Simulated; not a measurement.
# FGaH4Si: single points with varied inputs, part 2 of 2

Gaussian basis; the settings change from run to run. The steps go on from the part before.

**7. PBE0/def2-mTZVPP**

Set apart from the defaults: unrestricted orbitals, a grid of angular degree 11, D3(BJ) with three-body dispersion, high accuracy.

The input, in.yaml:

```yaml
crystal:
  periodic: [false, false, false]
  atoms:
    - {symbol: F, position_ang: [-2.135294, -0.174658, 0.502957]}
    - {symbol: Si, position_ang: [-0.881884, -0.107762, -0.505821]}
    - {symbol: Ga, position_ang: [1.212100, 0.147135, 0.675569]}
    - {symbol: H, position_ang: [-0.903989, -1.358180, -1.316488]}
    - {symbol: H, position_ang: [-1.127619, 1.030594, -1.435869]}
    - {symbol: H, position_ang: [1.294698, 0.234087, 2.240422]}
    - {symbol: H, position_ang: [2.541999, 0.228784, -0.160770]}
basis:
  gaussian: {orbitals: def2-mTZVPP, final_grid: {core_spheres: 5, valence_spheres: 4, degree: 11}}
magnetization: {spin_polarized: true, initial_magnetization: 0}
hamiltonian: {xc: {name: PBE0}, dispersion: d3bjatm}
accuracy: high
output: {forces: true}
```

On the command line:

```
dft run in.yaml --threads 2 --pin off --events-out ev --progress --plain --max-ram 4352MiB
```

The log of the run:

```text
Functional definition: PBE0
  name "PBE0"
  cite "Adamo & Barone, J. Chem. Phys. 110, 6158 (1999) doi:10.1063/1.478522"
  cite "Perdew, Burke & Ernzerhof, Phys. Rev. Lett. 77, 3865 (1996) doi:10.1103/PhysRevLett.77.3865"
  parent pbe
  parameter a = 0.25
  parameter kappa = 0.804
  parameter beta = 0.06672455060314922
  exchange = (1 - a)*pbe_x(kappa = kappa, mu = beta*pi^2/3) + a*exact_x
  correlation = pbe_c(beta = beta)
2091 factors; integrals over basis functions are off by at most 1.3e-8 eV
mean field evaluation 1: about -63025.1073 eV, gradient 2.7e1 eV
mean field evaluation 2: about -63022.7063 eV, gradient 4.1e1 eV
mean field evaluation 4: about -63026.9260 eV, gradient 1.6e0 eV
mean field evaluation 8: about -63026.9465 eV, gradient 4.4e-2 eV
mean field evaluation 16: about -63026.9465 eV, gradient 2.1e-6 eV
mean field -63026.94648485 eV, -2316.1975621196 hartree, gradient 6.3e-8 eV, S^2 0.000000; 0 other end points of the search recorded, 0 dependent functions left out
the calculation of the forces begins
reference -63026.94648864 eV, -2316.1975622589 hartree; 29, 29 occupied and 78, 78 virtual orbitals, 2091 factors
Total energy: -63027.04441912 eV, -2316.2011611377 hartree
Atom 0 at    -2.135294    -0.174658     0.502957 Å, force    -0.268344    -0.017601     0.149576 eV/Å
Atom 1 at    -0.881884    -0.107762    -0.505821 Å, force     0.253515     0.017176    -0.126775 eV/Å
Atom 2 at     1.212100     0.147135     0.675569 Å, force    -0.024776    -0.001257     0.012040 eV/Å
Atom 3 at    -0.903989    -1.358180    -1.316488 Å, force     0.002905     0.007609     0.001489 eV/Å
Atom 4 at    -1.127619     1.030594    -1.435869 Å, force     0.004628    -0.006779     0.002219 eV/Å
Atom 5 at     1.294698     0.234087     2.240422 Å, force     0.033386    -0.000322    -0.063688 eV/Å
Atom 6 at     2.541999     0.228784    -0.160770 Å, force    -0.001314     0.001173     0.025139 eV/Å
Dipole moment:     0.259316     0.017777    -0.129742 e Å
```

Wall time 2.8 s (2 threads of Intel Xeon 6975P-C, shared host); peak memory 0.53 GiB.

Largest force 0.308 eV/Å, dipole 1.40 D, ⟨S²⟩ 0.000.

**8. CAM-B3LYP/def2-TZVPP**

Options: multiplicity 3, the search for lower states set to off.

Changes to in.yaml since step 7:

```diff
@@ -11,6 +11,5 @@
 basis:
-  gaussian: {orbitals: def2-mTZVPP, final_grid: {core_spheres: 5, valence_spheres: 4, degree: 11}}
-magnetization: {spin_polarized: true, initial_magnetization: 0}
-hamiltonian: {xc: {name: PBE0}, dispersion: d3bjatm}
-accuracy: high
-output: {forces: true}
+  gaussian: {orbitals: def2-TZVPP}
+magnetization: {spin_polarized: true, initial_magnetization: 2}
+hamiltonian: {xc: {name: CAM-B3LYP}}
+scf: {lower_state_search: off}
```

Same command.

The log of the run:

```text
Functional definition: CAM-B3LYP
  name "CAM-B3LYP"
  cite "Yanai, Tew & Handy, Chem. Phys. Lett. 393, 51 (2004) doi:10.1016/j.cplett.2004.06.011"
  cite "Iikura, Tsuneda, Yanai & Hirao, J. Chem. Phys. 115, 3540 (2001) doi:10.1063/1.1383587"
  cite "Becke, Phys. Rev. A 38, 3098 (1988) doi:10.1103/PhysRevA.38.3098"
  cite "Lee, Yang & Parr, Phys. Rev. B 37, 785 (1988) doi:10.1103/PhysRevB.37.785"
  cite "Vosko, Wilk & Nusair, Can. J. Phys. 58, 1200 (1980) doi:10.1139/p80-159"
  parameter alpha = 0.19
  parameter beta = 0.46
  parameter omega = 0.33/bohr
  parameter ac = 0.81
  # Exact exchange under (alpha + beta erf(omega r))/r, Becke's under what is left of 1/r.
  exchange = (1 - alpha - beta)*b88_x + beta*b88_x_sr(omega) + alpha*exact_x + beta*exact_x_lr(omega)
  correlation = (1 - ac)*vwn5_c + ac*lyp_c
these checks for a lower state are left out or cut short: stability, starts, cluster_reference, orbital_swaps, neighbouring_geometries, increment
1086 factors; their error is unknown
257 factors; integrals over basis functions are off by at most 1.2e-5 eV
mean field evaluation 1: about -63037.3054 eV, gradient 2.7e1 eV
mean field evaluation 2: about -63035.8392 eV, gradient 3.7e1 eV
mean field evaluation 4: about -63039.1869 eV, gradient 1.7e0 eV
mean field evaluation 8: about -63039.1963 eV, gradient 4.7e-2 eV
mean field evaluation 16: about -63039.3510 eV, gradient 8.1e-4 eV
mean field -63039.35099757 eV, -2316.6534195538 hartree, gradient 8.6e-6 eV, S^2 2.004344; 0 other end points of the search recorded, 0 dependent functions left out
reference -63039.35112608 eV, -2316.6534242766 hartree; 30, 28 occupied and 147, 149 virtual orbitals, 1086 factors
Total energy: -63039.35112608 eV, -2316.6534242766 hartree
Checks for a lower state left out: stability, starts, cluster_reference, orbital_swaps, neighbouring_geometries, increment
```

Run time: 2.6 s. Hardware: 2 threads of Intel Xeon 6975P-C, shared host; peak memory 0.54 GiB.

⟨S²⟩ 2.004.

**9. revPBE/6-31G***

Set apart from the defaults: atoms shaken by 0.08 Å, density fitting with cc-pVTZ-jkfit, D4 dispersion, the search for lower states set to full.

The input, in.yaml:

```yaml
crystal:
  periodic: [false, false, false]
  atoms:
    - {symbol: F, position_ang: [-2.096443, -0.112569, 0.547890]}
    - {symbol: Si, position_ang: [-0.995823, 0.031284, -0.544970]}
    - {symbol: Ga, position_ang: [1.150760, 0.017294, 0.910978]}
    - {symbol: H, position_ang: [-0.911093, -1.382694, -1.263438]}
    - {symbol: H, position_ang: [-1.213044, 0.969827, -1.478711]}
    - {symbol: H, position_ang: [1.304729, 0.148482, 2.255633]}
    - {symbol: H, position_ang: [2.515725, 0.202038, -0.243587]}
basis:
  gaussian: {orbitals: "6-31G*", fitting: {mean_field: cc-pVTZ-jkfit}}
hamiltonian: {xc: {name: revPBE}, dispersion: d4}
scf: {lower_state_search: full}
```

The command is unchanged.

The log of the run:

```text
Functional definition: revPBE
  name "revPBE"
  cite "Zhang & Yang, Phys. Rev. Lett. 80, 890 (1998) doi:10.1103/PhysRevLett.80.890"
  cite "Perdew, Burke & Ernzerhof, Phys. Rev. Lett. 77, 3865 (1996) doi:10.1103/PhysRevLett.77.3865"
  parameter kappa = 1.245
  parameter beta = 0.06672455060314922
  exchange = pbe_x(kappa = kappa, mu = beta*pi^2/3)
  correlation = pbe_c(beta = beta)
527 factors; integrals over basis functions are off by at most 1.3e-1 eV
mean field evaluation 1: about -63020.2011 eV, gradient 4.0e1 eV
mean field evaluation 2: about -63020.2021 eV, gradient 4.0e1 eV
mean field evaluation 4: about -63022.3954 eV, gradient 7.7e0 eV
mean field evaluation 8: about -63022.5296 eV, gradient 2.8e-2 eV
mean field -63022.52958210 eV, -2316.0352439375 hartree, gradient 7.5e-5 eV, S^2 0.000000; 0 other end points of the search recorded, 0 dependent functions left out
reference -63022.52964810 eV, -2316.0352463627 hartree; 29, 29 occupied and 48, 48 virtual orbitals, 527 factors
Total energy: -63022.86093759 eV, -2316.0474210269 hartree
```

It took 0.4 s on 2 threads of Intel Xeon 6975P-C, shared host; peak memory 0.36 GiB.

**10. wB97/STO-3G**

This run has density fitting with cc-pVTZ-jkfit, high accuracy.

The input, in.yaml:

```yaml
crystal:
  periodic: [false, false, false]
  atoms:
    - {symbol: F, position_ang: [-2.135294, -0.174658, 0.502957]}
    - {symbol: Si, position_ang: [-0.881884, -0.107762, -0.505821]}
    - {symbol: Ga, position_ang: [1.212100, 0.147135, 0.675569]}
    - {symbol: H, position_ang: [-0.903989, -1.358180, -1.316488]}
    - {symbol: H, position_ang: [-1.127619, 1.030594, -1.435869]}
    - {symbol: H, position_ang: [1.294698, 0.234087, 2.240422]}
    - {symbol: H, position_ang: [2.541999, 0.228784, -0.160770]}
basis:
  gaussian: {orbitals: STO-3G, fitting: {mean_field: cc-pVTZ-jkfit}}
hamiltonian: {xc: {name: wB97}}
accuracy: high
output: {forces: true}
```

Launched as before.

The log of the run:

```text
Functional definition: wB97
  name "wB97"
  cite "Chai & Head-Gordon, J. Chem. Phys. 128, 084106 (2008) doi:10.1063/1.2834918"
  cite "Becke, J. Chem. Phys. 107, 8554 (1997) doi:10.1063/1.475007"
  parameter omega = 0.4/bohr
  parameter cx1 = 1.13116
  parameter cx2 = -2.74915
  parameter cx3 = 12.0900
  parameter cx4 = -5.71642
  parameter css1 = -2.55352
  parameter css2 = 11.8926
  parameter css3 = -26.9452
  parameter css4 = 17.0927
  parameter cos1 = 3.99051
  parameter cos2 = -17.0066
  parameter cos3 = 1.07292
  parameter cos4 = 8.88211
  # The coefficients of nought are those of the uniform gas.
  exchange = spin_sum(e_x_unif_sr(omega)*poly(b97_u_x, 1, cx1, cx2, cx3, cx4)) + exact_x_lr(omega)
  correlation = spin_sum(e_c_pw_same_spin*poly(b97_u_same, 1, css1, css2, css3, css4))
      + integral(e_c_pw_opposite_spin*poly(b97_u_opposite, 1, cos1, cos2, cos3, cos4))
527 factors; integrals over basis functions are off by at most 1.7e-2 eV
527 factors; integrals over basis functions are off by at most 4.2e-9 eV
mean field evaluation 1: about -61957.4949 eV, gradient 4.2e2 eV
mean field evaluation 2: about -61816.2692 eV, gradient 1.9e2 eV
mean field evaluation 4: about -62200.6830 eV, gradient 8.5e1 eV
mean field evaluation 8: about -62292.6669 eV, gradient 1.0e0 eV
mean field evaluation 16: about -62293.3539 eV, gradient 2.4e0 eV
mean field evaluation 32: about -62293.5250 eV, gradient 3.8e-4 eV
mean field evaluation 64: about -62293.5015 eV, gradient 5.1e-1 eV
mean field -62293.52496883 eV, -2289.2448185367 hartree, gradient 2.7e-8 eV, S^2 0.000000; 6 other end points of the search recorded, 0 dependent functions left out
the calculation of the forces begins
reference -62293.52496821 eV, -2289.2448185138 hartree; 29, 29 occupied and 7, 7 virtual orbitals, 527 factors
Total energy: -62293.52496821 eV, -2289.2448185138 hartree
Atom 0 at    -2.135294    -0.174658     0.502957 Å, force    -1.162847    -0.066207     0.920615 eV/Å
Atom 1 at    -0.881884    -0.107762    -0.505821 Å, force     1.468728     0.088804    -1.400206 eV/Å
Atom 2 at     1.212100     0.147135     0.675569 Å, force     1.462770     0.170843     0.559392 eV/Å
Atom 3 at    -0.903989    -1.358180    -1.316488 Å, force     0.189594     0.846472     0.515916 eV/Å
Atom 4 at    -1.127619     1.030594    -1.435869 Å, force     0.330966    -0.755263     0.589565 eV/Å
Atom 5 at     1.294698     0.234087     2.240422 Å, force    -0.034441    -0.149699    -2.740347 eV/Å
Atom 6 at     2.541999     0.228784    -0.160770 Å, force    -2.254769    -0.134950     1.555065 eV/Å
Dipole moment:     0.017134     0.013812    -0.114149 e Å
```

Wall time 6.5 s (2 threads of Intel Xeon 6975P-C, shared host); peak memory 0.36 GiB.

Largest force 2.745 eV/Å, dipole 0.56 D.

**11. The runs in one table**

```
               level  charge  multiplicity  geometry  functions  energy (eV)   time
  CAM-B3LYP/def2-SVP       1             2    shaken         84   -63019.056  2.4 s
  r2SCANh/cc-pVTZ-DK       0             1   relaxed        163   -63573.474    3 s
      B2PLYP/pcseg-2       0             1    scaled        163   -63024.474  5.5 s
 CAM-B3LYP/def2-SVPD       0             1   relaxed        117   -63030.074  1.9 s
       HSE06/cc-pVTZ       0             1    shaken        163   -63027.183  2.2 s
    PBE0/def2-mTZVPP       0             1   relaxed        107   -63027.044  2.8 s
CAM-B3LYP/def2-TZVPP       0             3   relaxed        177   -63039.351  2.6 s
       revPBE/6-31G*       0             1    shaken         77   -63022.861  0.4 s
         wB97/STO-3G       0             1   relaxed         36   -62293.525  6.5 s
```

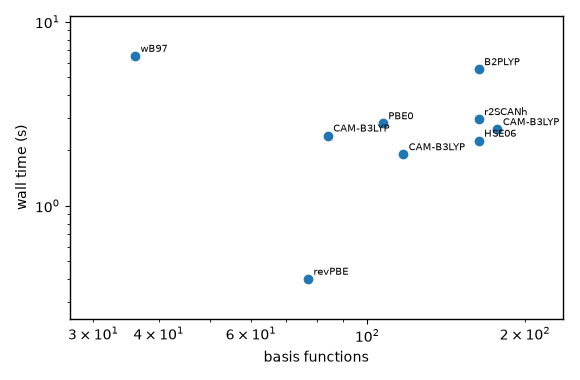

Wall time against the number of basis functions (shared host).

**12. Outcome**

What follows sums up all 2 parts.

| quantity | value |
| --- | --- |
| runs | 9 |
| quickest | revPBE/6-31G*, 0.4 s |
| slowest | wB97/STO-3G, 6.5 s |
| spread of total energies, same state and geometry | 1279.9 eV |
| dipole, same state and geometry | 0.56 to 1.40 D |

Run time spans a factor of 16, from revPBE/6-31G* to wB97/STO-3G. The jobs differ in tasks and options as well as level. Total energies at one charge and spin differ by 1280 eV between levels, so only differences within one level mean anything. Some of these runs are scalar-relativistic and others not, which shifts the totals of all-electron atoms past neon by eV; core potentials, where a basis has them, take the core out of the total altogether. At the PBE0-D4/def2-TZVP geometry and in the same state, runs without warnings or point charges leave forces up to 2.74 eV/Å (wB97/STO-3G), against 6.3 eV/Å where the atoms were moved. At that geometry and state the dipole changes by 151 % between the lowest and highest value.
